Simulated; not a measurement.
# N on the O site in Al₂O₃: how the atoms around it move

N on the O site in Al₂O₃, a crystal with space group R3̄c: charge state +1, in a supercell of 80 atoms whose total spin moment was set to 2 μB. The atoms were relaxed with PBEsol.

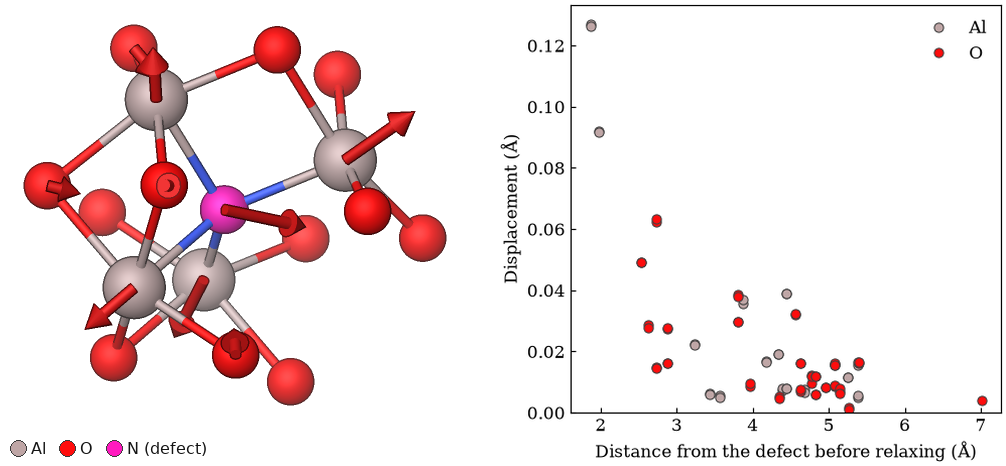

Left: the surroundings of the defect before relaxing, with arrows 10 times as long as the displacements. Right: how far each other atom moves.

The nearest neighbours of the N atom are four Al. Their distance from it grows from 1.92 to 2.04 Å on average. N itself leaves the site's centre by 0.15 Å. The largest displacement of another atom is 0.13 Å; beyond 4.8 Å, half the shortest distance between a defect and its periodic image, no atom moves by more than 0.02 Å.

Cost of the run (relaxation of atoms, PBEsol, spin-polarised, Al32NO47, 80 atoms, charge +1, k-mesh 1×1×1, cutoff 420 eV): 90 s of wall time on 4 threads of Intel Xeon Platinum 8223CL at 3.00GHz (Skylake/Cascade Lake), shared host.
